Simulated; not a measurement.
A series of runs on Ga2S3 (Cc).

```
Ga S
1.0
     5.55350   -3.19750    0.00000
     5.55350    3.19750    0.00000
    -3.63392    0.00000    6.00742
Ga S
4 6
Direct
  0.63979 0.44447 0.12512
  0.44447 0.63979 0.62512
  0.26820 0.13232 0.11559
  0.13232 0.26820 0.61559
  0.90890 0.08110 0.98380
  0.08110 0.90890 0.48380
  0.43030 0.24530 0.49990
  0.24530 0.43030 0.99990
  0.59010 0.75810 0.00840
  0.75810 0.59010 0.50840
```

The cell and positions come from the Crystallography Open Database and are kept as given unless a step says otherwise.

Gaps on one mesh (2×2×2 mesh, 890 empty bands, screening to 150 eV, PAW set soft_1 files) as the start is changed. Program: an electronic-structure code.

| run | U (eV) | start gap (eV) | G0W0 gap (eV) |
| --- | --- | --- | --- |
| LDA | 0 | 1.662 | 2.983 |
| LDA+U(Ga-d,3) | 3 | 1.668 | 2.990 |
| LDA+U(Ga-d,5) | 5 | 1.671 | 2.995 |

Fit the last column against U by a straight line and predict the withheld run, LDA+U(Ga-d,2) (U = 2). How good is the prediction?

Least squares: the means are x = 2.667 and y = 2.990 eV; Σ(x − x̄)(y − ȳ) = 0.03215 and Σ(x − x̄)² = 12.67, so the slope is 0.002538.

G0W0: 2.983 +0.00254 x eV, with an r.m.s. residual of 0.000 eV. It predicts 2.988 eV; the run gave 2.988 eV, a miss of +0.000 eV, 0 % of the range of the series. The prediction is good.

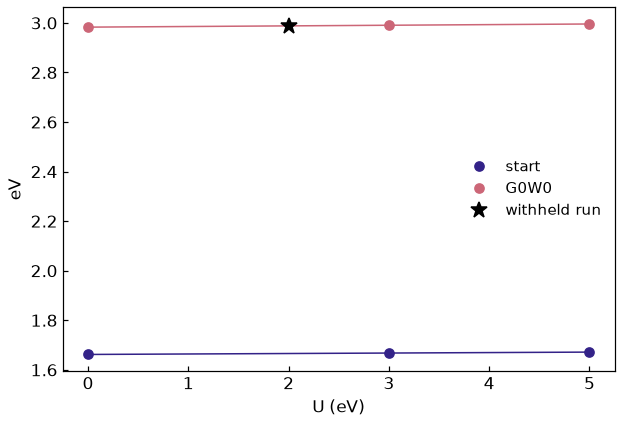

The fit and the withheld run.

The slopes are 0.002 (start) and 0.003 (G0W0) eV per unit.

Limits: not at the basis limit; no spin-orbit coupling; coarse k mesh.

Measured cost of this study's runs, whether or not they are used above (G0W0, Ga2S3, 10 atoms, k-mesh 2×2×2, cutoff 420 eV, 890 empty bands, screening cutoff 150 eV, contour deformation), all on 1 × NVIDIA H100 80GB HBM3 (shared by up to 6 runs) with 3 threads of AMD EPYC 7R13 (Zen 3), shared host:

| level | runs | wall time |
| --- | --- | --- |
| LDA | 1 | 19 s |
| LDA+U | 3 | 30 to 37 s each |

[Paths, hosts, dates, memory and timing lines, banners, echoed tables and standing remarks are left out of the program output.]

[Logs are printed without paths, hosts, clocks, repeated set-up lines and the standing remarks that a program may print on its own settings, such as how far it seeks lower states.]

[Runs of the session that timed out or met a known fault of the program may be left out.]

[Cells called generated may have been cut or substituted from an entry of the Crystallography Open Database or the Materials Project.]

[Hosts, paths, dates, database ids (printed as entryN), source tags and the programs' standing remarks are cut or masked in the printed files.]
